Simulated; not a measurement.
**MnSe: magnetism under pressure and tension**

At what volume does MnSe lose its moments? The runs shown use LAPW and crystal datasets. Companion runs by PAW are cited. Its runs: free moments (LAPW); volume scaled by 0.66 (LAPW); volume scaled by 1.1 (LAPW); volume scaled by 1.25 (LAPW and crystal datasets).

Computed with an electronic-structure code (DFT PBE, with the methods named in each step, unless a step's input says otherwise).

## 1. The starting structure

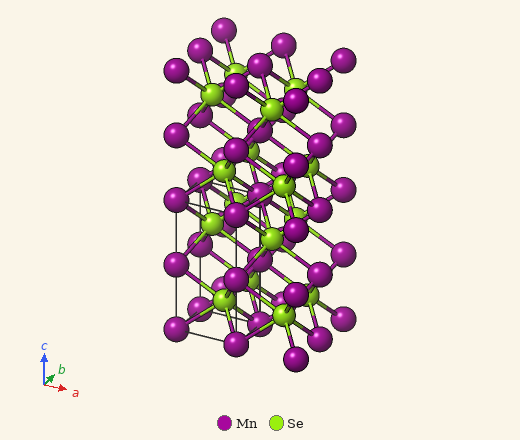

The starting structure, seen slightly off an axis (manganese purple, selenium green). 2×2×2 cells are drawn. Atoms on the faces are drawn again on the opposite ones.

Structure file:

```cif
data_structure
_symmetry_space_group_name_H-M 'P6_3/mmc'
_symmetry_Int_Tables_number 194
_cell_length_a 3.8594
_cell_length_b 3.8594
_cell_length_c 5.9724
_cell_angle_alpha 90.000
_cell_angle_beta 90.000
_cell_angle_gamma 120.000
_cell_volume 77.04
loop_
_atom_site_label
_atom_site_type_symbol
_atom_site_symmetry_multiplicity
_atom_site_Wyckoff_symbol
_atom_site_fract_x
_atom_site_fract_y
_atom_site_fract_z
_atom_site_occupancy
Mn1 Mn 2 a 0.00000 0.00000 0.00000 1
Se1 Se 2 d 0.66667 0.33333 0.25000 1
```

The file gives the conventional cell by its symmetry; the runs use the cell typed in the input.

Atoms are numbered in the order of the input: Mn1, Mn2, Se3, Se4.

## 2. Free moments, LAPW

Input file input.yaml:

```yaml
crystal:
  lattice:
    - [3.8593697997, 0.0, 0.0]
    - [-1.9296848998, 3.3423122891, 0.0]
    - [0.0, 0.0, 5.972411]
  atoms:
    - { symbol: Mn, position: [0.0, 0.0, 0.0], spin: 4.0 }
    - { symbol: Mn, position: [0.0, 0.0, 0.5], spin: 4.0 }
    - { symbol: Se, position: [0.6666666667, 0.3333333333, 0.25] }
    - { symbol: Se, position: [0.3333333333, 0.6666666667, 0.75] }
magnetization:
  spin_polarized: true
kpoints:
  mp_grid: { grid: [10, 10, 6] }
scf:
  occupations: { method: fermi_dirac, width: 0.05 }
hamiltonian:
  xc: pbe
  pseudopotentials: { kind: all_electron, lapw: { basis_error: 0.001 } }
output:
  forces: true
  stress: true
  eigenvalues: false
  populations: true
```

Launch:

```
$ dft run input.yaml --threads 2 --pin off --max-ram 6144MiB --backend cpu --events-out ev --progress --plain --runs-dir out
```

The log of the run:

```text
settings of this run that can trade accuracy for cost: output.eigenvalues: false. Do not mix this run's numbers with those of runs without the same settings; the input reference describes each key
Mn: projections on atomic orbitals take those of the free atom 1s2 2s2 2p6 3s2 3p6 3d5 4s2, of charge +0.00 (hamiltonian.pseudopotentials.projection_atoms)
Se: projections on atomic orbitals take those of the free atom 1s2 2s2 2p6 3s2 3p6 3d10 4s2 4p4, of charge +0.00 (hamiltonian.pseudopotentials.projection_atoms)
LAPW: plane waves up to 7.993 Å⁻¹, error target 1.0e-3 eV per atom; small_component_spin mean_spin; Mn in spheres of 1.365 Å, 15 of its electrons in bands, Dirac shells []; Se in spheres of 1.317 Å, 24 of its electrons in bands, Dirac shells []
Engine: dft
Pseudopotentials: kind: all_electron
Pseudopotential: Mn, LAPW, valence charge 15, Koelling and Harmon's equation, gaussian nucleus
Pseudopotential: Se, LAPW, valence charge 24, Koelling and Harmon's equation, gaussian nucleus
Functional definition: PBE
  parameter kappa = 0.804
  parameter beta = 0.06672455060314922
  exchange = pbe_x(kappa = kappa, mu = beta*pi^2/3)
  correlation = pbe_c(beta = beta)
Crystal: 4 atoms, lattice volume = 77.039 Å³
Basis set: ecut = 243.39194105791034 eV, 651 PW (Γ), exchange–correlation at level 2
Bands: 52, of which v1, the nominal top of the filled ones, is band 39 counted from 1 (38 counted from 0)
Symmetry: 24 space group operations
Space group: P63/mmc (ITA 194), of the structure as read, at distance tolerance 4.3e-5 Å
Magnetic group: BNS 194.263 (UNI 1493), of the structure as read, at distance tolerance 4.3e-5 Å
k-points: 56 of 600
Non-local potential: Mn, projectors of the file, none
Non-local potential: Se, projectors of the file, none
Initial density: superposition of atomic densities (chi_scale 0.1, normalization cell, long waves kept (reshape's long-wave potential 0.00 eV rms))
Starting moments: Σ|m| = 8 μB on 2 of 4 sites
Initial wavefunctions: plane waves of lowest kinetic energy (no species holds an atomic orbital)
Functional: x = pbe(κ = 0.804, μ = 0.2195149727645171), c = pbe(β = 0.06672455060314922)
iter 1 solved again at ethr=3.37e-4 eV; its pass at ethr=1.00e-1 eV (dr2=2.63e-1 eV) is discarded
SCF iter   1: F=—  HF=-195308.909441 eV  |F-HF|=—  |Δ(HF+E_count)|=         —  Δρ=1.23e-2 (↑1.17e-2 ↓1.23e-2)  dr2=2.64e-1  dr2_m=5.84e-2  M=8.758 μB ∫|m|=8.758 μB  β_m=0.30  ethr=3.37e-4  ⟨swp⟩=2.8  Hψ=37450  notcnv=0
Mixer restart at iter 1: flushing history
preconditioner: auto → Kerker (q_TF=auto, 2.734 Å⁻¹)  [metal: Δε(μ)=0.008 eV  Ē_g=9.475 eV  σ=0.050 eV  W_gap=0.04  n_scr=22 (ndim 8)  ℏωp=21.6 eV  f_vac=0.007  D(μ)=2.67/eV (n_scr^D=22)]
spin=Collinear: Kerker preconditioning applied to the charge; magnetization (m = ρ↑ − ρ↓) channel mixes plain (no charge-response kernel on spin).
SCF iter   2: F=—  HF=-195308.885831 eV  |F-HF|=—  |Δ(HF+E_count)|=   2.36e-2  Δρ=1.08e-2 (↑8.42e-3 ↓1.08e-2)  dr2=2.32e-1  dr2_m=2.97e-2  M=8.788 μB ∫|m|=8.789 μB  β_m=0.49  ethr=3.37e-4  ⟨swp⟩=2.0  Hψ=17786  notcnv=0
SCF iter   3: F=—  HF=-195308.900668 eV  |F-HF|=—  |Δ(HF+E_count)|=   1.48e-2  Δρ=4.21e-3 (↑3.86e-3 ↓4.21e-3)  dr2=7.44e-2  dr2_m=1.38e-3  M=8.678 μB ∫|m|=8.682 μB  β_m=0.45  ethr=2.97e-4  ⟨swp⟩=2.0  Hψ=17809  notcnv=0
SCF iter   4: F=—  HF=-195308.908220 eV  |F-HF|=—  |Δ(HF+E_count)|=   7.55e-3  Δρ=2.91e-3 (↑2.39e-3 ↓2.91e-3)  dr2=3.66e-2  dr2_m=3.30e-4  M=8.675 μB ∫|m|=8.681 μB  β_m=0.72  ethr=9.54e-5  ⟨swp⟩=2.0  Hψ=17554  notcnv=0
iter 5 solved again at ethr=2.72e-6 eV; its pass at ethr=4.69e-5 eV (dr2=2.12e-3 eV) is discarded
SCF iter   5: F=—  HF=-195308.914998 eV  |F-HF|=—  |Δ(HF+E_count)|=         —  Δρ=8.47e-4 (↑7.27e-4 ↓8.47e-4)  dr2=2.12e-3  dr2_m=1.50e-4  M=8.645 μB ∫|m|=8.654 μB  β_m=0.86  ethr=2.72e-6  ⟨swp⟩=2.0  Hψ=29327  notcnv=0
the basis was enlarged: its passes take 2.2 MiB over the memory plan, 2 of 2 planned eigensolver slots
SCF iter   6: F=—  HF=-195308.915460 eV  |F-HF|=—  |Δ(HF+E_count)|=   4.63e-4  Δρ=2.86e-4 (↑2.86e-4 ↓2.85e-4)  dr2=3.19e-4  dr2_m=7.70e-6  M=8.641 μB ∫|m|=8.649 μB  β_m=0.93  ethr=2.72e-6  ⟨swp⟩=2.0  Hψ=16428  notcnv=0
SCF iter   7: F=—  HF=-195308.915830 eV  |F-HF|=—  |Δ(HF+E_count)|=   3.69e-4  Δρ=1.41e-4 (↑1.41e-4 ↓1.16e-4)  dr2=4.77e-5  dr2_m=3.90e-6  M=8.644 μB ∫|m|=8.653 μB  β_m=0.88  ethr=4.09e-7  ⟨swp⟩=3.0  Hψ=17064  notcnv=0
SCF iter   8: F=—  HF=-195308.915858 eV  |F-HF|=—  |Δ(HF+E_count)|=   2.85e-5  Δρ=5.77e-5 (↑4.46e-5 ↓5.77e-5)  dr2=1.38e-5  dr2_m=6.89e-8  M=8.644 μB ∫|m|=8.652 μB  β_m=0.75  ethr=6.11e-8  ⟨swp⟩=3.0  Hψ=17153  notcnv=0
SCF iter   9: F=—  HF=-195308.915853 eV  |F-HF|=—  |Δ(HF+E_count)|=   5.49e-6  Δρ=2.47e-5 (↑1.93e-5 ↓2.47e-5)  dr2=2.01e-6  dr2_m=6.82e-8  M=8.645 μB ∫|m|=8.654 μB  β_m=0.88  ethr=1.77e-8  ⟨swp⟩=2.9  Hψ=16829  notcnv=0
SCF iter  10: F=—  HF=-195308.915854 eV  |F-HF|=—  |Δ(HF+E_count)|=   1.45e-6  Δρ=6.42e-6 (↑6.42e-6 ↓5.30e-6)  dr2=1.45e-7  dr2_m=1.39e-9  M=8.645 μB ∫|m|=8.654 μB  β_m=0.94  ethr=2.58e-9  ⟨swp⟩=3.0  Hψ=17058  notcnv=0
SCF iter  11: F=-195308.915854 eV  HF=-195308.915854 eV  |F-HF|=5.94e-9  |Δ(HF+E_count)|=   1.90e-8  Δρ=1.58e-6 (↑1.58e-6 ↓1.40e-6)  dr2=1.02e-8  dr2_m=7.45e-11  M=8.645 μB ∫|m|=8.653 μB  ethr=1.85e-10  ⟨swp⟩=2.9  Hψ=16767  notcnv=0
SCF 1 converged in 11 iterations: F = -195308.915854 eV  dr2 = 1.02e-8
WARN: an SCF from antiferromagnetic starting moments (-4.00, 4.00, 0.00, 0.00 Bohr magnetons, atom by atom) was not made, by what the run has read of turns of its moments that order reads lower: the deck asks for what bars it, or types moments that do (magnetization.spin_polarized, in the input reference, names some of the keys), or the run goes by scf.lower_state_search: light, the default, which as a rule tries one only behind a close that has lost an order of both signs, or on which an open d or half-filled 4f shell of a PAW file has lost a moment that was set nearer to Hund's than to what is left; or, under a Hubbard U, one that names an f shell that the input leaves bare beside given moments, or a larger moment for a shell of low spin that is given one. standard, with a start from the atoms, tries one behind each close (in a relaxation, ahead of its steps or at their end). To set out from that order, type those moments (crystal.atoms[].spin; where shells were raised to Hund's moment, beside crystal.symmetry.detect: false) under scf.lower_state_search: light. The bands of the close that named these starting moments, or of the one ahead of a search that led to it (under cold or Methfessel-Paxton smearing those of the Gaussian ahead of it) read a cost of -79.58 meV for the turn to them, carried on from a small turn (-79.58 by the pairs of d shells alone)
SCF converged after 11 iterations
Magnetization: 8.6453 μB (43.3227 up, 34.6773 down)
Absolute magnetization: 8.6535 μB (∫|ρ↑−ρ↓|)
Spin contamination: 0.1151 ħ² per cell (⟨S²⟩ above its minimum at these occupations)
Per-site moments (μB) at R_I (Å): [(4.096122661877645, 1.3653781434934213), (4.096122661877645, 1.3653781434934213), (0.07775181990787061, 1.3168350020028603), (0.07775181990787061, 1.3168350020028603)]
Free energy (F): -195308.915854 eV
Harris-Foulkes:  -195308.915854 eV  (|F-HF|=5.94e-9)
Internal energy: -195308.896157 eV  (E = F + TS)
E sigma→0 (E₀):  -195308.906005 eV
Entropy (-TS):   -0.019698 eV (-4.924 meV/atom)
Fermi energy:    12.194149 eV
--- Per-component energies (eV) ---
  E_band       = -3644.097287
  E_kinetic    = 199242.844761
  E_xc         = -7643.178093
  E_electrostatic = -386908.562824  (all electrons and nuclei)
  E_smearing   = -0.019698  (= −TS)
  E_closure    = 0.000000  (closes the sum)
  E_atoms      = -195281.816655  (free atoms, spherical and without spin; not in F)
  Σ components = -195308.915854   (vs F -195308.915854, Δ=0.00e0)
  Basis errors (estimates in eV, not in F): energy 3.9e-4 per atom: plane waves 3.4e-4 (1.9e-4 summed), levels above the bands 2.3e-64, relativity 7.1e-9, radial functions 4.7e-5, core shells 9.2e-10; eigenvalues (radial functions only) 1.8e-6; not estimated: angular momenta, meshes, grids; target (lapw.basis_error) 1.0e-3; muffin-tin radii Mn 1.365 Å, Se 1.317 Å
--- Forces (eV/Å), atoms counted from 1 ---
  atom   1  Mn    -0.00000000     0.00000000    -0.00000000
  atom   2  Mn    -0.00000000     0.00000000    -0.00000000
  atom   3  Se     0.00000000     0.00000000    -0.00000000
  atom   4  Se    -0.00000000    -0.00000000     0.00000000
  max |Σ_I F_I| component: 5.78e-19 eV/Å
--- Stress (GPa, compression-positive) ---
       -0.363486      -0.000000      -0.000000
       -0.000000      -0.363486      -0.000000
       -0.000000      -0.000000      -0.585387
  P = ⅓ Tr σ = -0.4375 GPa (-4.375 kbar)
--- Löwdin populations: 4 sites ---
  site symbol       q [e]    m [muB]
     0     Mn     24.1206     4.1824
     1     Mn     24.1206     4.1824
     2     Se     34.7183     0.1129
     3     Se     34.7183     0.1129
  spilling = 0.002732 (of n_electrons = 118.000000)
settings of this run that can trade accuracy for cost: output.eigenvalues: false. Do not mix this run's numbers with those of runs without the same settings; the input reference describes each key
```

Caution: the run may have ended on a state that is not the lowest.

Wall time 53 s (2 threads of Arm Neoverse V2, shared host); peak memory 0.89 GiB.

In short: total moment 8.65 μB; site moments Mn1 4.10, Mn2 4.10, Se3 0.08, Se4 0.08 μB; pressure -0.44 GPa.

## 3. Volume scaled by 0.66, LAPW

Edit input.yaml of step 2 so:

```diff
@@ -2,5 +2,5 @@
   lattice:
-    - [3.8593697997, 0.0, 0.0]
-    - [-1.9296848998, 3.3423122891, 0.0]
-    - [0.0, 0.0, 5.972411]
+    - [3.3601941594, 0.0, 0.0]
+    - [-1.6800970797, 2.9100135036, 0.0]
+    - [0.0, 0.0, 5.1999320099]
   atoms:
```

Launch:

```
$ dft run input.yaml --threads 2 --pin off --max-ram 6144MiB --backend cpu --events-out ev --progress --plain --runs-dir out
```

The log of the run:

```text
settings of this run that can trade accuracy for cost: output.eigenvalues: false. Do not mix this run's numbers with those of runs without the same settings; the input reference describes each key
Mn: projections on atomic orbitals take those of the free atom 1s2 2s2 2p6 3s2 3p6 3d5 4s2, of charge +0.00 (hamiltonian.pseudopotentials.projection_atoms)
Se: projections on atomic orbitals take those of the free atom 1s2 2s2 2p6 3s2 3p6 3d10 4s2 4p4, of charge +0.00 (hamiltonian.pseudopotentials.projection_atoms)
LAPW: plane waves up to 9.517 Å⁻¹, error target 1.0e-3 eV per atom; small_component_spin mean_spin; Mn in spheres of 1.174 Å, 15 of its electrons in bands, Dirac shells []; Se in spheres of 1.161 Å, 24 of its electrons in bands, Dirac shells []
[... 9 set-up lines as earlier in the session ...]
Crystal: 4 atoms, lattice volume = 50.846 Å³
Basis set: ecut = 345.06709058143696 eV, 747 PW (Γ), exchange–correlation at level 2
Bands: 52, of which v1, the nominal top of the filled ones, is band 39 counted from 1 (38 counted from 0)
[... 1 set-up line as earlier in the session ...]
Space group: P63/mmc (ITA 194), of the structure as read, at distance tolerance 3.7e-5 Å
Magnetic group: BNS 194.263 (UNI 1493), of the structure as read, at distance tolerance 3.7e-5 Å
k-points: 56 of 600
[... 3 set-up lines as earlier in the session ...]
Starting moments: Σ|m| = 8 μB on 2 of 4 sites
[... 2 set-up lines as earlier in the session ...]
iter 1 solved again at ethr=1.61e-3 eV; its pass at ethr=1.00e-1 eV (dr2=1.26e0 eV) is discarded
SCF iter   1: F=—  HF=-195307.300890 eV  |F-HF|=—  |Δ(HF+E_count)|=         —  Δρ=6.77e-2 (↑4.49e-2 ↓6.77e-2)  dr2=1.26e0  dr2_m=1.36e0  M=4.493 μB ∫|m|=4.727 μB  β_m=0.30  ethr=1.61e-3  ⟨swp⟩=2.0  Hψ=37137  notcnv=0
Mixer restart at iter 1: flushing history
preconditioner: auto → Kerker (q_TF=auto, 2.930 Å⁻¹)  [metal: Δε(μ)=0.003 eV  Ē_g=11.821 eV  σ=0.050 eV  W_gap=0.02  n_scr=22 (ndim 8)  ℏωp=26.6 eV  f_vac=0.000  D(μ)=4.04/eV (n_scr^D=42)]
spin=Collinear: Kerker preconditioning applied to the charge; magnetization (m = ρ↑ − ρ↓) channel mixes plain (no charge-response kernel on spin).
SCF iter   2: F=—  HF=-195307.246095 eV  |F-HF|=—  |Δ(HF+E_count)|=   5.48e-2  Δρ=5.18e-2 (↑3.80e-2 ↓5.18e-2)  dr2=6.20e-1  dr2_m=8.71e-1  M=4.209 μB ∫|m|=4.425 μB  β_m=0.61  ethr=1.61e-3  ⟨swp⟩=2.0  Hψ=17768  notcnv=0
SCF iter   3: F=—  HF=-195307.593879 eV  |F-HF|=—  |Δ(HF+E_count)|=   3.48e-1  Δρ=2.15e-2 (↑1.29e-2 ↓2.15e-2)  dr2=8.80e-1  dr2_m=1.35e-2  M=3.414 μB ∫|m|=3.595 μB  β_m=0.51  ethr=7.95e-4  ⟨swp⟩=2.8  Hψ=18129  notcnv=0
iter 4 solved again at ethr=2.08e-5 eV; its pass at ethr=7.95e-4 eV (dr2=1.62e-2 eV) is discarded
SCF iter   4: F=—  HF=-195306.891535 eV  |F-HF|=—  |Δ(HF+E_count)|=   7.02e-1  Δρ=3.63e-3 (↑3.63e-3 ↓2.76e-3)  dr2=1.62e-2  dr2_m=1.12e-3  M=3.148 μB ∫|m|=3.300 μB  β_m=0.71  ethr=2.08e-5  ⟨swp⟩=2.0  Hψ=29979  notcnv=0
SCF iter   5: F=—  HF=-195306.904210 eV  |F-HF|=—  |Δ(HF+E_count)|=         —  Δρ=1.74e-3 (↑1.71e-3 ↓1.74e-3)  dr2=6.58e-3  dr2_m=2.20e-4  M=3.140 μB ∫|m|=3.278 μB  β_m=0.86  ethr=2.08e-5  ⟨swp⟩=2.0  Hψ=16472  notcnv=0
the basis was enlarged: its passes take 1.4 MiB over the memory plan, 2 of 2 planned eigensolver slots
SCF iter   6: F=—  HF=-195306.906250 eV  |F-HF|=—  |Δ(HF+E_count)|=   2.04e-3  Δρ=8.72e-4 (↑7.22e-4 ↓8.72e-4)  dr2=2.07e-3  dr2_m=9.44e-6  M=3.121 μB ∫|m|=3.251 μB  β_m=0.82  ethr=8.43e-6  ⟨swp⟩=2.0  Hψ=16850  notcnv=0
SCF iter   7: F=—  HF=-195306.906043 eV  |F-HF|=—  |Δ(HF+E_count)|=   2.07e-4  Δρ=4.35e-4 (↑4.35e-4 ↓3.43e-4)  dr2=4.64e-4  dr2_m=3.31e-6  M=3.115 μB ∫|m|=3.242 μB  β_m=0.73  ethr=2.65e-6  ⟨swp⟩=2.0  Hψ=16460  notcnv=0
SCF iter   8: F=—  HF=-195306.905871 eV  |F-HF|=—  |Δ(HF+E_count)|=   1.72e-4  Δρ=1.13e-4 (↑1.05e-4 ↓1.13e-4)  dr2=2.44e-5  dr2_m=1.43e-6  M=3.109 μB ∫|m|=3.236 μB  β_m=0.87  ethr=5.95e-7  ⟨swp⟩=2.3  Hψ=16500  notcnv=0
SCF iter   9: F=—  HF=-195306.905886 eV  |F-HF|=—  |Δ(HF+E_count)|=   1.48e-5  Δρ=2.93e-5 (↑1.84e-5 ↓2.93e-5)  dr2=1.16e-6  dr2_m=1.03e-7  M=3.108 μB ∫|m|=3.236 μB  β_m=0.93  ethr=3.12e-8  ⟨swp⟩=3.0  Hψ=17079  notcnv=0
SCF iter  10: F=—  HF=-195306.905886 eV  |F-HF|=—  |Δ(HF+E_count)|=   1.50e-8  Δρ=6.68e-6 (↑5.96e-6 ↓6.68e-6)  dr2=9.54e-8  dr2_m=2.94e-9  M=3.108 μB ∫|m|=3.237 μB  β_m=0.97  ethr=1.48e-9  ⟨swp⟩=2.1  Hψ=16470  notcnv=0
SCF iter  11: F=-195306.905886 eV  HF=-195306.905886 eV  |F-HF|=3.38e-9  |Δ(HF+E_count)|=  5.82e-10  Δρ=1.50e-6 (↑1.20e-6 ↓1.50e-6)  dr2=3.14e-9  dr2_m=7.75e-11  M=3.109 μB ∫|m|=3.237 μB  ethr=1.22e-10  ⟨swp⟩=2.2  Hψ=16478  notcnv=0
SCF 1 converged in 11 iterations: F = -195306.905886 eV  dr2 = 3.14e-9
Initial density: read from a saved state, or passed on in memory by an earlier SCF of this step, an earlier step, the calling program or the single point that the run made first
Starting moments: Σ|m| = 8 μB on 2 of 4 sites; this step starts from the density that it was given
Initial wavefunctions: those read from a saved state, or passed on in memory by an earlier step or the calling program
iter 1 solved again at ethr=3.21e-12 eV; its pass at ethr=1.28e-6 eV (dr2=2.50e-9 eV) is discarded
SCF iter   1: F=—  HF=-195306.905886 eV  |F-HF|=—  |Δ(HF+E_count)|=         —  Δρ=1.36e-6 (↑1.01e-6 ↓1.36e-6)  dr2=2.51e-9  dr2_m=7.73e-11  M=3.109 μB ∫|m|=3.237 μB  ethr=6.52e-12 (applied; sched 3.21e-12)  ⟨swp⟩=6.2  Hψ=34036  notcnv=0
the basis was enlarged: its passes take 1.4 MiB over the memory plan, 2 of 2 planned eigensolver slots
preconditioner: auto → Kerker (q_TF=auto, 2.930 Å⁻¹)  [metal: Δε(μ)=0.004 eV  Ē_g=11.746 eV  σ=0.050 eV  W_gap=0.02  n_scr=22 (ndim 8)  ℏωp=26.6 eV  f_vac=0.004  D(μ)=4.71/eV (n_scr^D=54)]
spin=Collinear: Kerker preconditioning applied to the charge; magnetization (m = ρ↑ − ρ↓) channel mixes plain (no charge-response kernel on spin).
SCF iter   2: F=—  HF=-195306.836644 eV  |F-HF|=—  |Δ(HF+E_count)|=   6.92e-2  Δρ=6.38e-3 (↑6.38e-3 ↓3.11e-3)  dr2=1.45e-2  dr2_m=9.46e-3  M=1.441 μB ∫|m|=1.496 μB  ethr=1.28e-6  ⟨swp⟩=3.7  Hψ=20351  notcnv=0
SCF iter   3: F=—  HF=-195306.906165 eV  |F-HF|=—  |Δ(HF+E_count)|=   6.95e-2  Δρ=4.69e-4 (↑3.92e-4 ↓4.69e-4)  dr2=5.29e-4  dr2_m=2.05e-6  M=3.094 μB ∫|m|=3.221 μB  ethr=1.42e-6  ⟨swp⟩=3.0  Hψ=19495  notcnv=0
iter 4 solved again at ethr=2.11e-10 eV; its pass at ethr=1.28e-6 eV (dr2=1.65e-7 eV) is discarded
SCF iter   4: F=—  HF=-195306.905886 eV  |F-HF|=—  |Δ(HF+E_count)|=   2.79e-4  Δρ=8.51e-6 (↑8.51e-6 ↓8.26e-6)  dr2=1.65e-7  dr2_m=2.20e-10  M=3.109 μB ∫|m|=3.237 μB  ethr=2.11e-10  ⟨swp⟩=2.9  Hψ=28495  notcnv=0
an SCF towards the filling of the open d shells in which the orbitals that avoid the neighbouring atoms hold both spins ahead of the others, with the run's symmetry operations kept, reached no lower state that the run goes on to. This is no proof of a minimum
WARN: an SCF from antiferromagnetic starting moments (-4.00, 4.00, 0.00, 0.00 Bohr magnetons, atom by atom) was not made, by what the run has read of turns of its moments that order reads lower: the deck asks for what bars it, or types moments that do (magnetization.spin_polarized, in the input reference, names some of the keys), or the run goes by scf.lower_state_search: light, the default, which as a rule tries one only behind a close that has lost an order of both signs, or on which an open d or half-filled 4f shell of a PAW file has lost a moment that was set nearer to Hund's than to what is left; or, under a Hubbard U, one that names an f shell that the input leaves bare beside given moments, or a larger moment for a shell of low spin that is given one. standard, with a start from the atoms, tries one behind each close (in a relaxation, ahead of its steps or at their end). To set out from that order, type those moments (crystal.atoms[].spin; where shells were raised to Hund's moment, beside crystal.symmetry.detect: false) under scf.lower_state_search: light. The bands of the close that named these starting moments, or of the one ahead of a search that led to it (under cold or Methfessel-Paxton smearing those of the Gaussian ahead of it) read a cost of -178.97 meV for the turn to them, carried on from a small turn (-178.97 by the pairs of d shells alone)
SCF converged after 11 iterations
Magnetization: 3.1086 μB (40.5543 up, 37.4457 down)
Absolute magnetization: 3.2367 μB (∫|ρ↑−ρ↓|)
Spin contamination: 0.0399 ħ² per cell (⟨S²⟩ above its minimum at these occupations)
Per-site moments (μB) at R_I (Å): [(1.513809644968532, 1.1739301104873694), (1.513809644968532, 1.1739301104873694), (0.004326826489137403, 1.1613622852741865), (0.004326826489137403, 1.1613622852741865)]
Free energy (F): -195306.905886 eV
Harris-Foulkes:  -195306.905886 eV  (|F-HF|=3.38e-9)
Internal energy: -195306.867544 eV  (E = F + TS)
E sigma→0 (E₀):  -195306.886715 eV
Entropy (-TS):   -0.038342 eV (-9.585 meV/atom)
Fermi energy:    20.138395 eV
--- Per-component energies (eV) ---
  E_band       = -3080.466963
  E_kinetic    = 199273.147137
  E_xc         = -7650.772206
  E_electrostatic = -386929.242475  (all electrons and nuclei)
  E_smearing   = -0.038342  (= −TS)
  E_closure    = 0.000000  (closes the sum)
  E_atoms      = -195281.816655  (free atoms, spherical and without spin; not in F)
  Σ components = -195306.905886   (vs F -195306.905886, Δ=0.00e0)
  Basis errors (estimates in eV, not in F): energy 3.6e-4 per atom: plane waves 3.2e-4 (1.7e-4 summed), levels above the bands 2.1e-95, relativity 2.3e-8, radial functions 4.9e-5, core shells 1.0e-7; eigenvalues (radial functions only) 1.2e-6; not estimated: angular momenta, meshes, grids; target (lapw.basis_error) 1.0e-3; muffin-tin radii Mn 1.174 Å, Se 1.161 Å
--- Forces (eV/Å), atoms counted from 1 ---
  atom   1  Mn     0.00000000    -0.00000000     0.00000000
  atom   2  Mn    -0.00000000    -0.00000000     0.00000000
  atom   3  Se    -0.00000000     0.00000000     0.00000000
  atom   4  Se     0.00000000    -0.00000000     0.00000000
  max |Σ_I F_I| component: 7.89e-31 eV/Å
--- Stress (GPa, compression-positive) ---
       33.646965      -0.000000       0.000000
        0.000000      33.646965       0.000000
        0.000000       0.000000      40.359421
  P = ⅓ Tr σ = 35.8845 GPa (358.845 kbar)
--- Löwdin populations: 4 sites ---
  site symbol       q [e]    m [muB]
     0     Mn     24.6613     1.5687
     1     Mn     24.6613     1.5687
     2     Se     34.0992     0.0048
     3     Se     34.0992     0.0048
  spilling = 0.004060 (of n_electrons = 118.000000)
settings of this run that can trade accuracy for cost: output.eigenvalues: false. Do not mix this run's numbers with those of runs without the same settings; the input reference describes each key
```

Caution: the run may have ended on a state that is not the lowest.

It took 2.8 min on 2 threads of Arm Neoverse V2, shared host; peak memory 1.9 GiB.

Read from it: total moment 3.11 μB; site moments Mn1 1.51, Mn2 1.51, Se3 0.00, Se4 0.00 μB; pressure 35.88 GPa.

[end of part 1 of 3]
